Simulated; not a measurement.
# GaCN+ (doublet): wave-function methods side by side, cc-pVDZ, part 2 of 2

Gaussian basis; cc-pVDZ, core rule «outside noble gas», up to 16 orbitals frozen. The steps go on from the part before.

## 7. CCSDT(Q) on ROHF

The input, in.yaml:

```yaml
crystal:
  periodic: [false, false, false]
  atoms:
    - {symbol: C, position_ang: [0.000000, 0.000000, -1.432467]}
    - {symbol: N, position_ang: [0.000000, 0.000000, -0.257167]}
    - {symbol: Ga, position_ang: [0.000000, 0.000000, 1.689633]}
basis:
  gaussian: {orbitals: cc-pVDZ}
total_charge: 1
magnetization: {spin_polarized: false, initial_magnetization: 1}
correlation: {method: ccsdt_q, electrons: outside_noble_gas}
```

Started as:

```sh
dft run in.yaml --threads 2 --pin off --events-out ev --progress --plain --max-ram 24576MiB --backend cuda --devices 0, --max-vram 18GiB
```

The program printed, shortened:

```text
Functional definition: HF
  name "HF"
  cite "Fock, Z. Phys. 61, 126 (1930) doi:10.1007/BF01340294"
  parent pbe
[...]
1044 factors; integrals over basis functions are off by at most 1.7e-7 eV
[...]
mean field -54836.48479357 eV, -2015.2036466595 hartree, gradient 2.0e-6 eV, S^2 0.750000; 8 other end points of the search recorded, 0 dependent functions left out
[...]
determinant -54836.48479357 eV, -2015.2036466595 hartree, with singles and doubles -54844.66253453 eV, -2015.5041730964 hartree
determinant -54835.99384838 eV, -2015.1856047564 hartree, with singles and doubles -54844.71358303 eV, -2015.5060490944 hartree
determinant -54835.75308678 eV, -2015.1767569309 hartree, with singles and doubles -54844.78890238 eV, -2015.5088170293 hartree
determinant -54835.00891141 eV, -2015.1494089902 hartree, with singles and doubles -54842.62640340 eV, -2015.4293466578 hartree
determinant -54836.48479357 eV, -2015.2036466595 hartree, with singles and doubles -54844.71766205 eV, -2015.5061989953 hartree
determinant -54835.99384838 eV, -2015.1856047564 hartree, with singles and doubles -54844.79873557 eV, -2015.5091783924 hartree
determinant -54835.75308678 eV, -2015.1767569309 hartree, with singles and doubles -54844.78605359 eV, -2015.5087123382 hartree
16 core orbitals not correlated, not the lowest: weight in the atoms' cores, before any rotation towards them, 0.499 or more for the frozen orbitals, at most 0.496 for the correlated occupied ones
reference -54835.75308679 eV, -2015.1767569309 hartree; 6, 5 occupied and 33, 34 virtual orbitals, 1044 factors
second order -8.77231171 eV of doubles, -0.12977853 eV of singles
cycle   1  -8.31692365 eV  change   -9.8e-1 eV  update   1.1e-1
[...]
cycle  23  -9.56586218 eV  change   -3.9e-7 eV  update   1.8e-7
perturbative correction -0.05974572 eV, -0.0021956148 hartree
WARN: these amplitudes may be one of several solutions (largest doubles amplitude 0.08, level shift 6.41 eV)
Total energy: -54845.37869468 eV, -2015.5304914967 hartree
```

Run time: 27 s. Hardware: 1 × H100 (card shared with other runs) with 2 threads of AMD EPYC 7R13, shared host; peak host memory 0.84 GiB.

From the report: correlation -9.6256 eV; T1 0.034; largest double amplitude 0.08. The report flags that the cluster equations may have other roots.

## 8. CCSDT(Q) on UHF

in.yaml: that of step 7 with these lines changed.

```diff
@@ -9,3 +9,3 @@
 total_charge: 1
-magnetization: {spin_polarized: false, initial_magnetization: 1}
+magnetization: {spin_polarized: true, initial_magnetization: 1}
 correlation: {method: ccsdt_q, electrons: outside_noble_gas}
```

The command is unchanged.

The program printed, shortened:

```text
Functional definition: HF
  name "HF"
  cite "Fock, Z. Phys. 61, 126 (1930) doi:10.1007/BF01340294"
  parent pbe
[...]
1044 factors; integrals over basis functions are off by at most 1.7e-7 eV
[...]
mean field -54836.54603188 eV, -2015.2058971256 hartree, gradient 1.9e-6 eV, S^2 0.762827; 12 other end points of the search recorded, 0 dependent functions left out
determinant -54836.54603188 eV, -2015.2058971256 hartree, with singles and doubles -54844.68512596 eV, -2015.5050033164 hartree
determinant -54836.41032650 eV, -2015.2009100451 hartree, with singles and doubles -54844.65332406 eV, -2015.5038346180 hartree
determinant -54836.01516228 eV, -2015.1863880276 hartree, with singles and doubles -54844.80124925 eV, -2015.5092707684 hartree
determinant -54835.09050951 eV, -2015.1524076652 hartree, with singles and doubles -54842.62882633 eV, -2015.4294356986 hartree
[...]
determinant -54836.54603188 eV, -2015.2058971256 hartree, with singles and doubles -54844.73197393 eV, -2015.5067249474 hartree
determinant -54836.41032650 eV, -2015.2009100451 hartree, with singles and doubles -54844.76902719 eV, -2015.5080866296 hartree
determinant -54836.01516228 eV, -2015.1863880276 hartree, with singles and doubles -54844.80234927 eV, -2015.5093111933 hartree
[...]
16 core orbitals not correlated: weight in the atoms' cores, before any rotation towards them, 0.621 or more for the frozen orbitals, at most 0.373 for the correlated occupied ones
reference -54836.01516229 eV, -2015.1863880282 hartree; 6, 5 occupied and 33, 34 virtual orbitals, 1044 factors
second order -8.52416453 eV of doubles, -0.00000000 eV of singles
cycle   1  -8.10980840 eV  change   -7.9e-1 eV  update   1.1e-1
[...]
cycle  24  -9.30868669 eV  change   -4.2e-7 eV  update   1.1e-7
perturbative correction -0.06446226 eV, -0.0023689442 hartree
WARN: these amplitudes may be one of several solutions (largest doubles amplitude 0.08, level shift 4.98 eV)
Total energy: -54845.38831123 eV, -2015.5308448984 hartree
```

Run time: 26 s. Hardware: 1 × H100 (card shared with other runs) with 2 threads of AMD EPYC 7R13, shared host; peak host memory 0.84 GiB.

From the report: ⟨S²⟩ of the determinant 0.821 (pure doublet: 0.75); correlation -9.3731 eV; T1 0.031; largest double amplitude 0.08. The report flags that the cluster equations may have other roots.

## 9. CASSCF and MRCISD+Q, 11 electrons in 12 orbitals

in.yaml: that of step 8 with these lines changed.

```diff
@@ -9,3 +9,3 @@
 total_charge: 1
-magnetization: {spin_polarized: true, initial_magnetization: 1}
-correlation: {method: ccsdt_q, electrons: outside_noble_gas}
+magnetization: {spin_polarized: false, initial_magnetization: 1}
+correlation: {method: fic_mrcisd_q, electrons: outside_noble_gas, active_space: {window: {electrons: 11, orbitals: 12}, shells: [{species: C, l: s, shell: 2}, {species: C, l: p, shell: 2}, {species: Ga, l: s, shell: 4}, {species: Ga, l: p, shell: 4}, {species: "N", l: s, shell: 2}, {species: "N", l: p, shell: 2}]}}
```

The command is unchanged.

The program printed, shortened:

```text
Functional definition: HF
  name "HF"
  cite "Fock, Z. Phys. 61, 126 (1930) doi:10.1007/BF01340294"
  parent pbe
[...]
1044 factors; integrals over basis functions are off by at most 1.7e-7 eV
[...]
mean field -54836.48479357 eV, -2015.2036466595 hartree, gradient 2.0e-6 eV, S^2 0.750000; 7 other end points of the search recorded, 0 dependent functions left out
reference -54836.48479357 eV, -2015.2036466595 hartree; 22, 21 occupied and 33, 34 virtual orbitals, 1044 factors
state -54841.34470290 eV, -2015.3822450329 hartree
contracted CI cycle   1: correlation 0.00000000 eV, 0.0000000000 hartree, residual 1.81e1 eV
contracted CI cycle   2: correlation -3.48598899 eV, -0.1281077325 hartree, residual 3.12e0 eV
contracted CI cycle   3: correlation -3.59260953 eV, -0.1320259649 hartree, residual 6.19e-1 eV
contracted CI cycle   4: correlation -3.59768096 eV, -0.1322123366 hartree, residual 1.64e-1 eV
contracted CI cycle   5: correlation -3.59805161 eV, -0.1322259578 hartree, residual 4.59e-2 eV
contracted CI cycle   6: correlation -3.59807906 eV, -0.1322269667 hartree, residual 1.20e-2 eV
contracted CI cycle   7: correlation -3.59808081 eV, -0.1322270309 hartree, residual 3.04e-3 eV
contracted CI cycle   8: correlation -3.59808092 eV, -0.1322270348 hartree, residual 6.95e-4 eV
state -54841.34470290 eV, -2015.3822450329 hartree; corrected -54845.11570272 eV, -2015.5208267204 hartree
Total energy: -54845.11570272 eV, -2015.5208267204 hartree
Checks for a lower state left out: starts, orbital_swaps
```

Wall time 40 s (1 × H100 (card shared with other runs) with 2 threads of AMD EPYC 7R13, shared host); peak host memory 1.2 GiB.

From the report: 182,952 determinants; active occupations 1.99, 1.97, 1.92, 1.92, 1.89, 1.01, 0.08, 0.08, 0.05, 0.05, 0.02, 0.02.

## 10. CASSCF and NEVPT2, 11 electrons in 12 orbitals

The input, in.yaml:

```yaml
crystal:
  periodic: [false, false, false]
  atoms:
    - {symbol: C, position_ang: [0.000000, 0.000000, -1.432467]}
    - {symbol: N, position_ang: [0.000000, 0.000000, -0.257167]}
    - {symbol: Ga, position_ang: [0.000000, 0.000000, 1.689633]}
basis:
  gaussian: {orbitals: cc-pVDZ}
total_charge: 1
magnetization: {spin_polarized: false, initial_magnetization: 1}
correlation: {method: sc_nevpt2, electrons: outside_noble_gas, active_space: {window: {electrons: 11, orbitals: 12}, shells: [{species: C, l: s, shell: 2}, {species: C, l: p, shell: 2}, {species: Ga, l: s, shell: 4}, {species: Ga, l: p, shell: 4}, {species: "N", l: s, shell: 2}, {species: "N", l: p, shell: 2}]}}
```

Same command.

The program printed:

```text
Functional definition: HF
  name "HF"
  cite "Fock, Z. Phys. 61, 126 (1930) doi:10.1007/BF01340294"
  parent pbe
  exchange = exact_x
  correlation = 0
1044 factors; integrals over basis functions are off by at most 1.7e-7 eV
mean field evaluation 1: about -54830.2586 eV, gradient 4.8e1 eV
mean field evaluation 2: about -54830.2637 eV, gradient 4.8e1 eV
mean field evaluation 4: about -54836.1758 eV, gradient 4.4e0 eV
mean field evaluation 8: about -54836.4847 eV, gradient 2.0e-1 eV
mean field evaluation 16: about -54835.9939 eV, gradient 1.4e-1 eV
mean field evaluation 32: about -54835.0287 eV, gradient 1.1e0 eV
mean field -54836.48479357 eV, -2015.2036466595 hartree, gradient 2.0e-6 eV, S^2 0.750000; 7 other end points of the search recorded, 0 dependent functions left out
reference -54836.48479357 eV, -2015.2036466595 hartree; 22, 21 occupied and 33, 34 virtual orbitals, 1044 factors
state -54841.34470290 eV, -2015.3822450329 hartree
state -54841.34470290 eV, -2015.3822450329 hartree; corrected -54844.37673248 eV, -2015.4936700648 hartree
Total energy: -54844.37673248 eV, -2015.4936700648 hartree
Checks for a lower state left out: starts, orbital_swaps
```

Run time: 44 s. Hardware: 1 × H100 (card shared with other runs) with 2 threads of AMD EPYC 7R13, shared host; peak host memory 0.8 GiB.

From the report: 182,952 determinants; active occupations 1.99, 1.97, 1.92, 1.92, 1.89, 1.01, 0.08, 0.08, 0.05, 0.05, 0.02, 0.02.

## 11. Natural occupations

Natural occupations of the CASSCF valence state about the gap (report; correlated orbitals 2 to 11): 1.969, 1.923, 1.923, 1.895, 1.014, 0.080, 0.080, 0.047, 0.047, 0.018. The count of effectively unpaired electrons, Σ n²(2 − n)², is 1.15; a single determinant of this spin has 1.

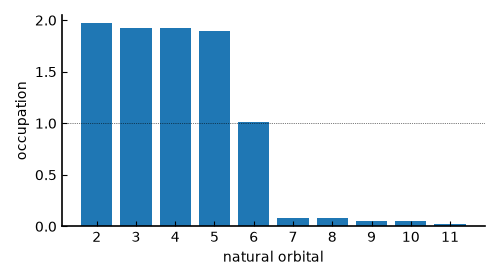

Natural occupations of the CASSCF valence state.

## 12. Misses and costs

No level here is safe as a reference; RCCSDT(Q) serves as a yardstick only. Rows without a time come out of other runs: HF, MP2 and CCSD of CCSD(T), CCSDT of CCSDT(Q), CASSCF and MRCISD of the multireference runs. The times of RCCSD(T), UCCSD(T) include forces.

Differences are taken before rounding.

| method | energy from the lowest ROHF (meV) | from RCCSDT(Q) (meV) | time |
| --- | --- | --- | --- |
| RMP2 | -8170.4 | +723.7 |  |
| UMP2 | -8054.5 | +839.5 |  |
| RCCSD | -8301.3 | +592.8 |  |
| UCCSD | -8317.6 | +576.5 |  |
| RCCSD(T) | -8810.8 | +83.2 | 13 s |
| UCCSD(T) | -8813.3 | +80.7 | 17 s |
| BCCD(T) | -8808.9 | +85.1 | 10 s |
| RCCSDT | -8834.3 | +59.7 |  |
| UCCSDT | -8839.2 | +54.8 |  |
| RCCSDT(Q) | -8894.0 | 0 | 27 s (GPU) |
| UCCSDT(Q) | -8903.7 | -9.6 | 26 s (GPU) |
| CASSCF valence | -4860.0 | +4034.0 |  |
| NEVPT2 valence | -7892.1 | +1002.0 | 44 s (GPU) |
| MRCISD valence | -8458.1 | +435.9 |  |
| MRCISD+Q valence | -8631.0 | +263.0 | 40 s (GPU) |

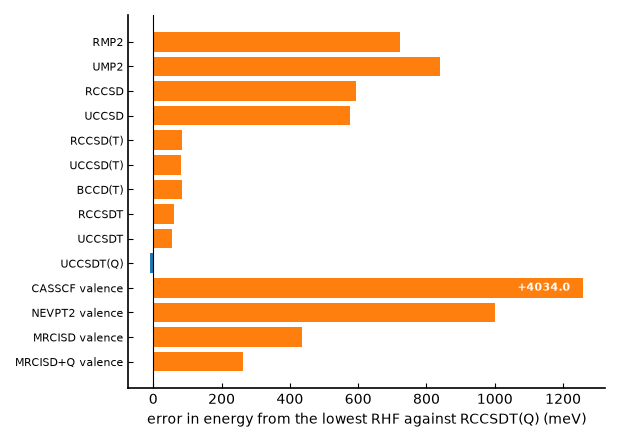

Deviations from RCCSDT(Q), method by method. Bars with a number in them are cut short.

Some runs used a GPU and others CPU threads alone; cost is compared among the CPU runs only.

Not comparable, so not listed: CISD (they don't share determinant, frozen orbitals or solution with the rows shown, or repeat one).

Left out of the table: ROHF, UHF (another determinant or state than the rows shown).

The program flags RCCSD(T), UCCSD(T), BCCD(T), RCCSDT(Q), UCCSDT(Q) as in doubt (see the logs), so the zero of the table is itself unsure.

## 13. Results

The summary covers parts 1 to 2.

| quantity | value |
| --- | --- |
| RCCSDT(Q) from the ROHF energy | -8.8940 eV |
| RMP2 from RCCSDT(Q) | +723.7 meV |
| UMP2 from RCCSDT(Q) | +839.5 meV |
| RCCSD from RCCSDT(Q) | +592.8 meV |
| RCCSD(T) from RCCSDT(Q) | +83.2 meV |
| UCCSD(T) from RCCSDT(Q) | +80.7 meV |
| UCCSDT(Q) from RCCSDT(Q) | -9.6 meV |
| NEVPT2 valence from RCCSDT(Q) | +1002.0 meV |
| MRCISD+Q valence from RCCSDT(Q) | +263.0 meV |
| T1 diagnostic | 0.044 |
| effectively unpaired electrons | 1.15 |

RCCSD(T) misses by +83.2 meV, 0.9 % of the correlation energy. The occupations are near whole numbers, but T1 = 0.044 shows that the orbitals relax strongly. Coupled cluster took another determinant than the lowest Hartree-Fock one. Warnings: coupled cluster took another determinant than the lowest.
